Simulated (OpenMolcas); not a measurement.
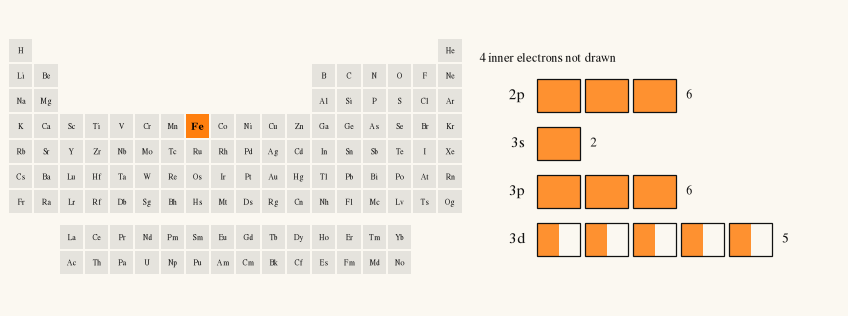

Left, the place of iron in the periodic table; right, the outer shells of the leading configuration of the lowest level: a box for each of the 2l + 1 orbitals, shaded by the share of the shell that is filled, with the electron count at the right.

# Fe³⁺: multiconfigurational calculation (part 1 of 2)

- system: Fe³⁺, among 6 point charges of −2.2 e at 1.98 Å, trigonal prism (D3h), axial distortion 0.91, whose field is part of the energies.
- method: state-averaged CASSCF, active space 5 electrons in the shell 3d, basis ANO-RCC-VDZP, DKH2 scalar Hamiltonian, spin-orbit coupling by RASSI with atomic mean-field integrals (OpenMolcas)

## Key numbers

```tsv
quantity	value
outcome	converged
energy of the lowest spin-free term	−1280.07089 hartree
energy of the lowest spin-orbit level	−1280.07102 hartree
largest spread among components of a term	0.0 cm⁻¹
hardware	1 CPU thread, shared host
wall time	20 s
```

## Notes

Without dynamic correlation the splittings between terms come out too large, often by 20 to 50 %. Limits: point charges lack covalency, field too small at true ligand charges; small active space favours high spin, ground spin may be wrong.

## Input
```
&GATEWAY
Coord
1

Fe 0.0 0.0 0.0
Basis=ANO-RCC-VDZP
Group=NoSym
NoMove
AngMom=0.0 0.0 0.0
AMFI
XField
6 Angstrom 0
1.392255 0.000000 1.407845 -2.200000
-0.696127 1.205728 1.407845 -2.200000
-0.696127 -1.205728 1.407845 -2.200000
1.392255 0.000000 -1.407845 -2.200000
-0.696127 1.205728 -1.407845 -2.200000
-0.696127 -1.205728 -1.407845 -2.200000
&SEWARD
&RASSCF
FileOrb=start.orb
Symmetry=1
Spin=6
nActEl=5 0 0
Inactive=9
Ras2=5
CIRoot=1 1 1
SDav=1
CIMx=300
Iter=120 100
PrWF=0.3
OrbListing=Nothing
MaxOrb=0
>>> COPY $Project.JobIph JOB001
&RASSCF
FileOrb=start.orb
Symmetry=1
Spin=4
nActEl=5 0 0
Inactive=9
Ras2=5
CIRoot=24 24 1
SDav=24
CIMx=300
Iter=120 100
PrWF=0.3
OrbListing=Nothing
MaxOrb=0
>>> COPY $Project.JobIph JOB002
&RASSCF
FileOrb=start.orb
Symmetry=1
Spin=2
nActEl=5 0 0
Inactive=9
Ras2=5
CIRoot=75 75 1
SDav=75
CIMx=300
Iter=120 100
PrWF=0.3
OrbListing=Nothing
MaxOrb=0
>>> COPY $Project.JobIph JOB003
&RASSI
NrOfJobIphs=3 1 24 75
1
1 2 3 4 5 6 7 8 9 10 11 12 13 14 15 16 17 18 19 20 21 22 23 24
1 2 3 4 5 6 7 8 9 10 11 12 13 14 15 16 17 18 19 20 21 22 23 24 25 26 27
28 29 30 31 32 33 34 35 36 37 38 39 40 41 42 43 44 45 46 47 48 49 50 51
52 53 54 55 56 57 58 59 60 61 62 63 64 65 66 67 68 69 70 71 72 73 74 75
IphNames
JOB001
JOB002
JOB003
EJob
SpinOrbit
DIPRint=1.0
SOCoupling=1000.0
Subsets=2
Property=9
'ANGMOM' 1 'ANGMOM' 2 'ANGMOM' 3 'MLTPL  1' 1 'MLTPL  1' 2 'MLTPL  1' 3
'AMFI' 1 'AMFI' 2 'AMFI' 3
SOProperty=3
'ANGMOM' 1 'ANGMOM' 2 'ANGMOM' 3
```

The file start.orb holds starting orbitals from an earlier step. A driver script formed the levels outside the program, from RASSI's spin-orbit matrix and the active-space energies, averaged over the components of each term or state.

Command:
```bash
OMP_NUM_THREADS=1 MOLCAS_MEM=1689 MOLCAS_PROJECT=a pymolcas a.inp > a.log  # once for each step of the input, in one work folder
```

## Log (extracts)
```
--- SEWARD ---
Basis set label: FE.ANO-RCC...5S4P2D1F.

      Electronic valence basis set:
      ------------------
      Associated Effective Charge  26.000000 au
      Associated Actual Charge     26.000000 au
      Nuclear Model: Point charge

      Shell  nPrim  nBasis  Cartesian Spherical Contaminant
         s      21       5        X
         p      15       4        X
         d      10       2                 X
         f       6       1                 X
                  Relativistic Douglas-Kroll-Hess integrals:
                    - DKH order of Hamiltonian: 2
                    - DKH order of Properties : 0
                  Atomic mean-field integrals
--- RASSCF ---
Wave function specifications:
      -----------------------------

      Number of closed shell electrons          18
      Number of electrons in active shells       5
      Max number of holes in RAS1 space          0
      Max nr of electrons in RAS3 space          0
      Number of inactive orbitals                9
      Number of active orbitals                  5
      Number of secondary orbitals              20
      Spin quantum number                      2.5
      State symmetry                             1
Orbital specifications:
      -----------------------

      Symmetry species                           1
                                                 a
      Frozen orbitals                            0
      Inactive orbitals                          9
      Active orbitals                            5
      RAS1 orbitals                              0
      RAS2 orbitals                              5
      RAS3 orbitals                              0
      Secondary orbitals                        20
      Deleted orbitals                           0
      Number of basis functions                 34
      Number of CSFs                             1
      Number of root(s) required                 1
      Iter CI   SX   CI       RASSCF       Energy    max ROT     max BLB   max BLB  Level Ln srch  Step   QN
          iter iter root      energy       change     param      element    value   shift minimum  type update
 Nr of preliminary CI iterations:   1
      Total energies have been shifted. Add                -1000.00 au
        1   1    8    1  -279.78579923    0.00E+00   1.74E-01*   9  22 1 -4.11E-01*  0.27   0.00    SX    NO
        2   1    9    1  -280.04816095   -2.62E-01* -3.30E-02    7  20 1  2.41E-01*  0.60   0.00    SX    NO
        3   1    8    1  -280.06908873   -2.09E-02* -1.46E-02    9  22 1 -3.12E-02*  0.51   0.00    SX    NO
        4   1    8    1  -280.07068853   -1.60E-03* -5.92E-03    7  20 1  1.84E-02*  0.53   0.00    SX    NO
        5   1    7    1  -280.07086190   -1.73E-04*  2.70E-03    9  22 1 -3.98E-03*  0.53   0.87    QN   YES
        6   1    6    1  -280.07088372   -2.18E-05* -2.21E-03    9  22 1 -8.15E-04*  0.53   1.38    QN   YES
        7   1    6    1  -280.07088662   -2.89E-06* -3.89E-04   12  25 1 -1.39E-04*  0.53   1.09    QN   YES
        8   1    5    1  -280.07088671   -8.71E-08* -8.70E-05   12  25 1 -4.52E-05   0.53   1.27    QN   YES
        9   1    4    1  -280.07088671   -7.19E-09   5.05E-06   14  20 1  5.17E-06   0.53   1.07    QN   YES
      Convergence after  9 iterations
       10   1    4    1  -280.07088671   -1.26E-10   5.05E-06   14  20 1  1.48E-06   0.53   1.07    QN   YES
      Natural orbitals and occupation numbers for root  1
      sym 1:   1.000000   1.000000   1.000000   1.000000   1.000000
::    RASSCF root number  1 Total energy:  -1280.07088671
--- RASSCF ---
Wave function specifications:
      -----------------------------

      Number of closed shell electrons          18
      Number of electrons in active shells       5
      Max number of holes in RAS1 space          0
      Max nr of electrons in RAS3 space          0
      Number of inactive orbitals                9
      Number of active orbitals                  5
      Number of secondary orbitals              20
      Spin quantum number                      1.5
      State symmetry                             1
Orbital specifications:
      -----------------------

      Symmetry species                           1
                                                 a
      Frozen orbitals                            0
      Inactive orbitals                          9
      Active orbitals                            5
      RAS1 orbitals                              0
      RAS2 orbitals                              5
      RAS3 orbitals                              0
      Secondary orbitals                        20
      Deleted orbitals                           0
      Number of basis functions                 34
      Number of CSFs                            24
      Number of root(s) required                24
      Iter CI   SX   CI       RASSCF       Energy    max ROT     max BLB   max BLB  Level Ln srch  Step   QN
          iter iter root      energy       change     param      element    value   shift minimum  type update
 Nr of preliminary CI iterations:   1
      Total energies have been shifted. Add                -1000.00 au
        1   1    7    0  -279.85500255    0.00E+00   1.34E-02   11  24 1 -2.41E-02*  0.52   0.00    SX    NO
        2   1    7    0  -279.85648010   -1.48E-03*  1.75E-03    9  22 1 -1.94E-02*  0.49   0.00    SX    NO
        3   1    7    0  -279.85661082   -1.31E-04*  1.34E-03   12  25 1 -2.29E-03*  0.50   0.00    SX    NO
        4   1    7    0  -279.85662433   -1.35E-05* -5.84E-04    9  22 1 -1.82E-03*  0.50   0.00    SX    NO
        5   1    6    0  -279.85662602   -1.69E-06* -4.80E-04   12  25 1 -2.59E-04*  0.50   0.99    QN   YES
        6   1    6    0  -279.85662634   -3.17E-07* -2.16E-04   12  16 1 -1.07E-04*  0.50   1.45    LS   YES
        7   1    6    0  -279.85662637   -3.38E-08* -1.47E-04    8  21 1  7.74E-05   0.50   1.00    QN   YES
        8   1    5    0  -279.85662639   -1.95E-08* -1.41E-04    8  21 1  3.09E-05   0.50   1.83    QN   YES
        9   1    5    0  -279.85662640   -5.79E-09  -1.12E-05   12  15 1 -5.88E-06   0.50   1.04    QN   YES
      Convergence after  9 iterations
       10   1    5    0  -279.85662640   -1.29E-10  -1.12E-05   12  15 1 -2.48E-06   0.50   1.04    QN   YES
      Natural orbitals and occupation numbers for root  1
      sym 1:   1.295894   0.704106   1.000000   0.704107   1.295893
      Natural orbitals and occupation numbers for root  2
      sym 1:   1.295962   0.704037   1.000000   0.704038   1.295963
      Natural orbitals and occupation numbers for root  3
      sym 1:   0.993985   0.749461   1.250539   0.376578   1.629438
::    RASSCF root number  1 Total energy:  -1279.91498023
::    RASSCF root number  2 Total energy:  -1279.91493675
::    RASSCF root number  3 Total energy:  -1279.91050919
::    RASSCF root number  4 Total energy:  -1279.91050919
::    RASSCF root number  5 Total energy:  -1279.90719639
::    RASSCF root number  6 Total energy:  -1279.90719639
::    RASSCF root number  7 Total energy:  -1279.90433046
::    RASSCF root number  8 Total energy:  -1279.90433046
::    RASSCF root number  9 Total energy:  -1279.90074629
::    RASSCF root number 10 Total energy:  -1279.88725753
::    RASSCF root number 11 Total energy:  -1279.88725752
::    RASSCF root number 12 Total energy:  -1279.87772486
::    RASSCF root number 13 Total energy:  -1279.86619491
::    RASSCF root number 14 Total energy:  -1279.86619491
::    RASSCF root number 15 Total energy:  -1279.86412426
::    RASSCF root number 16 Total energy:  -1279.85082534
::    RASSCF root number 17 Total energy:  -1279.85082532
::    RASSCF root number 18 Total energy:  -1279.78412682
::    RASSCF root number 19 Total energy:  -1279.77743245
::    RASSCF root number 20 Total energy:  -1279.77743245
::    RASSCF root number 21 Total energy:  -1279.77385231
::    RASSCF root number 22 Total energy:  -1279.77385230
::    RASSCF root number 23 Total energy:  -1279.77360389
::    RASSCF root number 24 Total energy:  -1279.77359328
--- RASSCF ---
Wave function specifications:
      -----------------------------

      Number of closed shell electrons          18
      Number of electrons in active shells       5
      Max number of holes in RAS1 space          0
      Max nr of electrons in RAS3 space          0
      Number of inactive orbitals                9
      Number of active orbitals                  5
      Number of secondary orbitals              20
      Spin quantum number                      0.5
      State symmetry                             1
Orbital specifications:
      -----------------------

      Symmetry species                           1
                                                 a
      Frozen orbitals                            0
      Inactive orbitals                          9
      Active orbitals                            5
      RAS1 orbitals                              0
      RAS2 orbitals                              5
      RAS3 orbitals                              0
      Secondary orbitals                        20
      Deleted orbitals                           0
      Number of basis functions                 34
      Number of CSFs                            75
      Number of root(s) required                75
      Iter CI   SX   CI       RASSCF       Energy    max ROT     max BLB   max BLB  Level Ln srch  Step   QN
          iter iter root      energy       change     param      element    value   shift minimum  type update
 Nr of preliminary CI iterations:   1
      Total energies have been shifted. Add                -1000.00 au
        1   1    8    0  -279.72905023    0.00E+00   7.77E-03   11  24 1 -1.43E-02*  0.49   0.00    SX    NO
        2   1    8    0  -279.72958663   -5.36E-04*  1.09E-03    9  22 1 -1.20E-02*  0.48   0.00    SX    NO
        3   1    7    0  -279.72963671   -5.01E-05*  9.20E-04   12  25 1 -1.39E-03*  0.48   0.00    SX    NO
        4   1    7    0  -279.72964233   -5.63E-06* -5.08E-04    9  22 1 -1.19E-03*  0.48   0.00    SX    NO
        5   1    7    0  -279.72964316   -8.29E-07* -4.76E-04   12  16 1 -2.01E-04*  0.48   1.00    QN   YES
        6   1    6    0  -279.72964338   -2.12E-07* -3.42E-04    8  21 1  1.15E-04*  0.48   1.72    LS   YES
        7   1    6    0  -279.72964342   -4.50E-08* -1.69E-04    8  21 1  9.25E-05   0.48   1.00    QN   YES
        8   1    5    0  -279.72964345   -2.59E-08* -2.08E-04    8  21 1  3.52E-05   0.48   2.09    QN   YES
        9   1    5    0  -279.72964346   -1.14E-08*  1.78E-05    8  21 1 -1.03E-05   0.48   1.05    QN   YES
       10   1    4    0  -279.72964346   -3.31E-10   9.07E-06    8  21 1 -4.92E-06   0.48   1.57    QN   YES
      Convergence after 10 iterations
       11   1    4    0  -279.72964346   -6.39E-11   9.07E-06   10  18 1 -2.22E-07   0.48   1.57    QN   YES
      Natural orbitals and occupation numbers for root  1
      sym 1:   0.387769   0.388232   1.614510   1.622920   0.986570
      Natural orbitals and occupation numbers for root  2
      sym 1:   0.388232   0.387768   1.614507   0.986570   1.622923
      Natural orbitals and occupation numbers for root  3
      sym 1:   1.218007   1.239925   0.662030   1.218006   0.662031
::    RASSCF root number  1 Total energy:  -1279.84342008
::    RASSCF root number  2 Total energy:  -1279.84342008
::    RASSCF root number  3 Total energy:  -1279.84037173
::    RASSCF root number  4 Total energy:  -1279.84031285
::    RASSCF root number  5 Total energy:  -1279.83815446
::    RASSCF root number  6 Total energy:  -1279.83815446
::    RASSCF root number  7 Total energy:  -1279.83644868
::    RASSCF root number  8 Total energy:  -1279.83370288
::    RASSCF root number  9 Total energy:  -1279.83370288
::    RASSCF root number 10 Total energy:  -1279.83110281
::    RASSCF root number 11 Total energy:  -1279.83110281
::    RASSCF root number 12 Total energy:  -1279.82966167
::    RASSCF root number 13 Total energy:  -1279.82966163
::    RASSCF root number 14 Total energy:  -1279.81272733
::    RASSCF root number 15 Total energy:  -1279.81272733
::    RASSCF root number 16 Total energy:  -1279.81229109
::    RASSCF root number 17 Total energy:  -1279.81222982
::    RASSCF root number 18 Total energy:  -1279.80600616
::    RASSCF root number 19 Total energy:  -1279.80600615
::    RASSCF root number 20 Total energy:  -1279.80326943
::    RASSCF root number 21 Total energy:  -1279.80326942
::    RASSCF root number 22 Total energy:  -1279.79933046
::    RASSCF root number 23 Total energy:  -1279.79901709
::    RASSCF root number 24 Total energy:  -1279.79569891
::    RASSCF root number 25 Total energy:  -1279.79569891
::    RASSCF root number 26 Total energy:  -1279.79065427
::    RASSCF root number 27 Total energy:  -1279.79065427
::    RASSCF root number 28 Total energy:  -1279.78504211
::    RASSCF root number 29 Total energy:  -1279.78499739
::    RASSCF root number 30 Total energy:  -1279.78367320
```

(Continued in part 2.)
